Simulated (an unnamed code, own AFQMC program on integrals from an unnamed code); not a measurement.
# NH₃ (singlet): quantum Monte Carlo beside coupled cluster as a free ligand, def2-TZVP

How near does AFQMC come to the top of the ladder for NH₃ (singlet)?

Method: def2-TZVP, frozen cores; program: unnamed code, Gaussian basis, and an in-house AFQMC program on its integrals; all values are calculated.

To be run: PBE (unrestricted); r2SCAN (unrestricted); PBE0 (unrestricted); B3LYP (unrestricted); wB97M-V (unrestricted); B2PLYP (unrestricted); CCSD(T) on RHF; CCSDT(Q) on RHF; Phaseless AFQMC, CISD trial on RHF; Phaseless AFQMC, single-determinant trial on RHF; Free-projection AFQMC, CISD trial on RHF; UHF.

## Step 1: The system

The geometry is a PBE0/def2-SVP stationary point (not a proven minimum).

4 atoms, charge 0, spin multiplicity 1.

Atoms are counted from 1 here; the program's logs count them from 0.

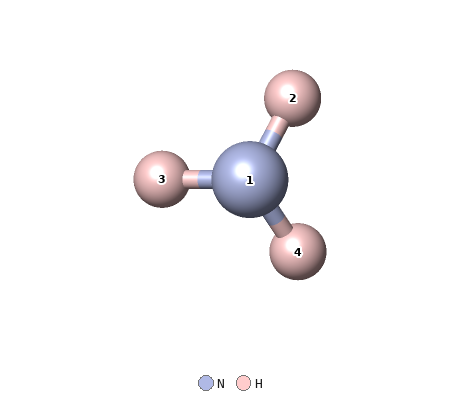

The geometry (nitrogen light blue, hydrogen pink); atoms are numbered from 1 in the order of the file.

## Step 2: PBE (unrestricted)

in.yaml

```yaml
crystal:
  periodic: [false, false, false]
  atoms:
    - {symbol: N, position_ang: [-0.971757, 0.570741, -0.179803]}
    - {symbol: H, position_ang: [-1.762416, -0.046967, -0.362488]}
    - {symbol: H, position_ang: [-0.939493, 1.207987, -0.975388]}
    - {symbol: H, position_ang: [-1.257515, 1.145219, 0.612910]}
basis:
  gaussian: {orbitals: def2-TZVP}
magnetization: {spin_polarized: true, initial_magnetization: 0}
hamiltonian: {xc: {name: PBE}}
output: {orbitals: {seedname: orbitals}}
```

Command:

```console
$ dft run in.yaml --threads 1 --pin off --events-out ev --progress --plain --max-ram 8192MiB --backend cpu
```

The log of the run:

```text
Functional definition: PBE
  name "PBE"
  cite "Perdew, Burke & Ernzerhof, Phys. Rev. Lett. 77, 3865 (1996) doi:10.1103/PhysRevLett.77.3865"
  parent pbe
  parameter kappa = 0.804
  parameter beta = 0.06672455060314922
  exchange = pbe_x(kappa = kappa, mu = beta*pi^2/3)
  correlation = pbe_c(beta = beta)
287 factors; their error is unknown
mean field evaluation 1: about -1529.6442 eV, gradient 4.7e1 eV
mean field evaluation 2: about -1509.0630 eV, gradient 7.5e1 eV
mean field evaluation 4: about -1537.6678 eV, gradient 6.7e-1 eV
mean field evaluation 8: about -1537.6601 eV, gradient 1.9e-1 eV
mean field -1537.66016844 eV, -56.5079689267 hartree, gradient 3.7e-5 eV, S^2 0.000000; 0 other end points of the search recorded, 0 dependent functions left out
reference -1537.66018901 eV, -56.5079696825 hartree; 5, 5 occupied and 44, 44 virtual orbitals, 287 factors
Total energy: -1537.66018901 eV, -56.5079696825 hartree
```

Wall time 0.52 s (1 thread, shared host).

From the report: ⟨S²⟩ of the determinant 0.000 (pure singlet: 0.00).

## Step 3: r2SCAN (unrestricted)

Edit in.yaml of step 2 so:

```diff
@@ -10,3 +10,2 @@
 magnetization: {spin_polarized: true, initial_magnetization: 0}
-hamiltonian: {xc: {name: PBE}}
-output: {orbitals: {seedname: orbitals}}
+hamiltonian: {xc: {name: r2SCAN}}
```

Launched as before.

The log of the run:

```text
Functional definition: r2SCAN
  name "r2SCAN"
  cite "Furness, Kaplan, Ning, Perdew & Sun, J. Phys. Chem. Lett. 11, 8208 (2020) doi:10.1021/acs.jpclett.0c02405"
  cite "Furness, Kaplan, Ning, Perdew & Sun, J. Phys. Chem. Lett. 11, 9248 (2020) doi:10.1021/acs.jpclett.0c03077"
  parent r2scan
  parameter k0 = 0.174
  parameter k1 = 0.065
  parameter a1 = 4.9479
  exchange = r2scan_x(k0 = k0, k1 = k1, a1 = a1)
  correlation = r2scan_c
287 factors; their error is unknown
mean field evaluation 1: about -1532.0014 eV, gradient 4.3e1 eV
mean field evaluation 2: about -1522.7349 eV, gradient 5.9e1 eV
mean field evaluation 4: about -1538.6905 eV, gradient 3.6e-1 eV
mean field evaluation 8: about -1538.6821 eV, gradient 1.4e-3 eV
mean field -1538.68212366 eV, -56.5455250882 hartree, gradient 3.6e-6 eV, S^2 0.000000; 0 other end points of the search recorded, 0 dependent functions left out
reference -1538.68213069 eV, -56.5455253465 hartree; 5, 5 occupied and 44, 44 virtual orbitals, 287 factors
Total energy: -1538.68213069 eV, -56.5455253465 hartree
```

Wall time 0.87 s (1 thread, shared host).

From the report: ⟨S²⟩ of the determinant 0.000 (pure singlet: 0.00).

## Step 4: PBE0 (unrestricted)

Edit in.yaml of step 3 so:

```diff
@@ -10,2 +10,3 @@
 magnetization: {spin_polarized: true, initial_magnetization: 0}
-hamiltonian: {xc: {name: r2SCAN}}
+hamiltonian: {xc: {name: PBE0}}
+output: {orbitals: {seedname: orbitals}}
```

The command is unchanged.

The log of the run:

```text
Functional definition: PBE0
  name "PBE0"
  cite "Adamo & Barone, J. Chem. Phys. 110, 6158 (1999) doi:10.1063/1.478522"
  cite "Perdew, Burke & Ernzerhof, Phys. Rev. Lett. 77, 3865 (1996) doi:10.1103/PhysRevLett.77.3865"
  parent pbe
  parameter a = 0.25
  parameter kappa = 0.804
  parameter beta = 0.06672455060314922
  exchange = (1 - a)*pbe_x(kappa = kappa, mu = beta*pi^2/3) + a*exact_x
  correlation = pbe_c(beta = beta)
287 factors; their error is unknown
mean field evaluation 1: about -1532.5330 eV, gradient 3.8e1 eV
mean field evaluation 2: about -1527.9809 eV, gradient 4.8e1 eV
mean field evaluation 4: about -1537.7952 eV, gradient 1.1e-1 eV
mean field evaluation 8: about -1537.7932 eV, gradient 1.6e-1 eV
mean field -1537.79324257 eV, -56.5128593108 hartree, gradient 9.3e-6 eV, S^2 0.000000; 0 other end points of the search recorded, 0 dependent functions left out
reference -1537.79325867 eV, -56.5128599023 hartree; 5, 5 occupied and 44, 44 virtual orbitals, 287 factors
Total energy: -1537.79325867 eV, -56.5128599023 hartree
```

It took 0.58 s on 1 thread, shared host.

From the report: ⟨S²⟩ of the determinant 0.000 (pure singlet: 0.00).

## Step 5: B3LYP (unrestricted)

Edit in.yaml of step 4 so:

```diff
@@ -10,3 +10,2 @@
 magnetization: {spin_polarized: true, initial_magnetization: 0}
-hamiltonian: {xc: {name: PBE0}}
-output: {orbitals: {seedname: orbitals}}
+hamiltonian: {xc: {name: B3LYP}}
```

Launched as before.

The log of the run:

```text
Functional definition: B3LYP
  name "B3LYP"
  cite "Stephens, Devlin, Chabalowski & Frisch, J. Phys. Chem. 98, 11623 (1994) doi:10.1021/j100096a001"
  cite "Becke, Phys. Rev. A 38, 3098 (1988) doi:10.1103/PhysRevA.38.3098"
  cite "Lee, Yang & Parr, Phys. Rev. B 37, 785 (1988) doi:10.1103/PhysRevB.37.785"
  cite "Vosko, Wilk & Nusair, Can. J. Phys. 58, 1200 (1980) doi:10.1139/p80-159"
  parameter a0 = 0.2
  parameter ax = 0.72
  parameter ac = 0.81
  exchange = (1 - a0 - ax)*slater_x + ax*b88_x + a0*exact_x
  correlation = (1 - ac)*vwn_rpa_c + ac*lyp_c
287 factors; their error is unknown
mean field evaluation 1: about -1533.4437 eV, gradient 4.2e1 eV
mean field evaluation 2: about -1525.3928 eV, gradient 5.7e1 eV
mean field evaluation 4: about -1539.7719 eV, gradient 1.5e-1 eV
mean field evaluation 8: about -1539.7680 eV, gradient 1.7e-1 eV
mean field -1539.76809458 eV, -56.5854337836 hartree, gradient 1.4e-5 eV, S^2 0.000000; 0 other end points of the search recorded, 0 dependent functions left out
reference -1539.76823663 eV, -56.5854390036 hartree; 5, 5 occupied and 44, 44 virtual orbitals, 287 factors
Total energy: -1539.76823663 eV, -56.5854390036 hartree
```

Wall time 0.6 s (1 thread, shared host).

From the report: ⟨S²⟩ of the determinant 0.000 (pure singlet: 0.00).

## Step 6: wB97M-V (unrestricted)

Edit in.yaml of step 5 so:

```diff
@@ -10,2 +10,3 @@
 magnetization: {spin_polarized: true, initial_magnetization: 0}
-hamiltonian: {xc: {name: B3LYP}}
+hamiltonian: {xc: {name: wB97M-V}}
+output: {orbitals: {seedname: orbitals}}
```

Launched as before.

The log of the run, shortened:

```text
Functional definition: wB97M-V
  name "wB97M-V"
  cite "Mardirossian & Head-Gordon, J. Chem. Phys. 144, 214110 (2016) doi:10.1063/1.4952647"
  cite "Becke, J. Chem. Phys. 107, 8554 (1997) doi:10.1063/1.475007"
  cite "Vydrov & Van Voorhis, J. Chem. Phys. 133, 244103 (2010) doi:10.1063/1.3521275"
  # Of w^i u^j: cxij and so on, Table III.
[...]
  gx(w, u) = 1 - cx + cx01*u + cx10*w
  gss(w, u) = css00 + css04*u^4 + css10*w + css20*w^2 + css43*w^4*u^3
  gos(w, u) = cos00 + cos10*w + (cos20 + cos21*u)*w^2 + (cos60 + cos61*u)*w^6
[...]
      + integral(e_c_pw_mod_opposite_spin*gos(b97_w_opposite, b97_u_opposite)) + vv10(b, c)
287 factors; their error is unknown
93 factors; integrals over basis functions are off by at most 1.3e-5 eV
[...]
mean field -1538.74662294 eV, -56.5478953932 hartree, gradient 1.3e-5 eV, S^2 0.000000; 0 other end points of the search recorded, 0 dependent functions left out
reference -1538.74664927 eV, -56.5478963607 hartree; 5, 5 occupied and 44, 44 virtual orbitals, 287 factors
Total energy: -1538.74664927 eV, -56.5478963607 hartree
```

Run time: 1.6 s. Hardware: 1 thread, shared host.

From the report: ⟨S²⟩ of the determinant 0.000 (pure singlet: 0.00).

## Step 7: B2PLYP (unrestricted)

Edit in.yaml of step 6 so:

```diff
@@ -10,3 +10,3 @@
 magnetization: {spin_polarized: true, initial_magnetization: 0}
-hamiltonian: {xc: {name: wB97M-V}}
-output: {orbitals: {seedname: orbitals}}
+hamiltonian: {xc: {name: B2PLYP}}
+correlation: {electrons: outside_noble_gas}
```

The command is unchanged.

The log of the run, shortened:

```text
Functional definition: B2PLYP
  name "B2PLYP"
  cite "Grimme, J. Chem. Phys. 124, 034108 (2006) doi:10.1063/1.2148954"
  cite "Becke, Phys. Rev. A 38, 3098 (1988) doi:10.1103/PhysRevA.38.3098"
  cite "Lee, Yang & Parr, Phys. Rev. B 37, 785 (1988) doi:10.1103/PhysRevB.37.785"
[...]
347 factors; integrals over basis functions are off by at most 1.5e-3 eV
[...]
mean field -1536.28747804 eV, -56.4575234849 hartree, gradient 9.7e-6 eV, S^2 0.000000; 0 other end points of the search recorded, 0 dependent functions left out
1 core orbitals not correlated: weight in the atoms' cores, before any rotation towards them, 1.000 or more for the frozen orbitals, at most 0.000 for the correlated occupied ones
reference -1536.28756989 eV, -56.4575268603 hartree; 4, 4 occupied and 44, 44 virtual orbitals, 347 factors
second order -7.36453905 eV of doubles, -0.00000000 eV of singles
Total energy: -1538.27599543 eV, -56.5306001512 hartree
```

It took 0.67 s on 1 thread, shared host.

From the report: ⟨S²⟩ of the determinant 0.000 (pure singlet: 0.00).

## Step 8: CCSD(T) on RHF

Edit in.yaml of step 7 so:

```diff
@@ -9,4 +9,3 @@
   gaussian: {orbitals: def2-TZVP}
-magnetization: {spin_polarized: true, initial_magnetization: 0}
-hamiltonian: {xc: {name: B2PLYP}}
-correlation: {electrons: outside_noble_gas}
+magnetization: {spin_polarized: false}
+correlation: {method: ccsd_t, electrons: outside_noble_gas, hamiltonian_folder: ham}
```

Command:

```console
$ dft run in.yaml --threads 1 --pin off --events-out ev --progress --plain --max-ram 24576MiB --backend cuda --devices 0, --max-vram 18GiB
```

The log of the run, shortened:

```text
Functional definition: HF
  name "HF"
  cite "Fock, Z. Phys. 61, 126 (1930) doi:10.1007/BF01340294"
  parent pbe
[...]
347 factors; integrals over basis functions are off by at most 1.5e-3 eV
[...]
mean field -1529.75544889 eV, -56.2174758414 hartree, gradient 1.5e-6 eV, S^2 0.000000; 0 other end points of the search recorded, 0 dependent functions left out
1 core orbitals not correlated: weight in the atoms' cores, before any rotation towards them, 1.000 or more for the frozen orbitals, at most 0.000 for the correlated occupied ones
reference -1529.75544889 eV, -56.2174758414 hartree; 4, 4 occupied and 44, 44 virtual orbitals, 347 factors
second order -6.15045761 eV of doubles, -0.00000000 eV of singles
cycle   1  -6.36455627 eV  change   -2.1e-1 eV  update   4.0e-2
[...]
cycle   9  -6.52002731 eV  change    2.6e-6 eV  update   1.6e-6
perturbative correction -0.18994473 eV, -0.0069803399 hartree
Total energy: -1536.46542093 eV, -56.4640627657 hartree
```

Wall time 11 s (1 × H100 (card shared with other runs) with 1 thread, shared host).

From the report: correlation -6.7100 eV; T1 0.007; largest double amplitude 0.05.

This run also writes the integrals to the folder ham.

## Step 9: CCSDT(Q) on RHF

Edit in.yaml of step 8 so:

```diff
@@ -10,2 +10,2 @@
 magnetization: {spin_polarized: false}
-correlation: {method: ccsd_t, electrons: outside_noble_gas, hamiltonian_folder: ham}
+correlation: {method: ccsdt_q, electrons: outside_noble_gas}
```

Same command.

The log of the run, shortened:

```text
Functional definition: HF
  name "HF"
  cite "Fock, Z. Phys. 61, 126 (1930) doi:10.1007/BF01340294"
  parent pbe
[...]
697 factors; integrals over basis functions are off by at most 1.9e-7 eV
[...]
mean field -1529.75544769 eV, -56.2174757970 hartree, gradient 3.6e-6 eV, S^2 0.000000; 0 other end points of the search recorded, 0 dependent functions left out
1 core orbitals not correlated: weight in the atoms' cores, before any rotation towards them, 1.000 or more for the frozen orbitals, at most 0.000 for the correlated occupied ones
reference -1529.75544769 eV, -56.2174757970 hartree; 4, 4 occupied and 44, 44 virtual orbitals, 697 factors
second order -6.15048751 eV of doubles, -0.00000000 eV of singles
cycle   1  -6.36456083 eV  change   -2.1e-1 eV  update   5.1e-2
[...]
cycle  13  -6.71690265 eV  change   -4.2e-7 eV  update   1.1e-7
perturbative correction -0.00795189 eV, -0.0002922267 hartree
Total energy: -1536.48030223 eV, -56.4646096433 hartree
```

Wall time 17 s (1 × H100 (card shared with other runs) with 1 thread, shared host).

From the report: correlation -6.7249 eV; T1 0.006; largest double amplitude 0.05.

(Continued in part 2 of 2.)

Hardware for the timed runs behind this: one thread (processor not recorded), plus one NVIDIA H100 GPU for 2 of the runs. Some GPUs were shared, and the unnamed code was a development build.
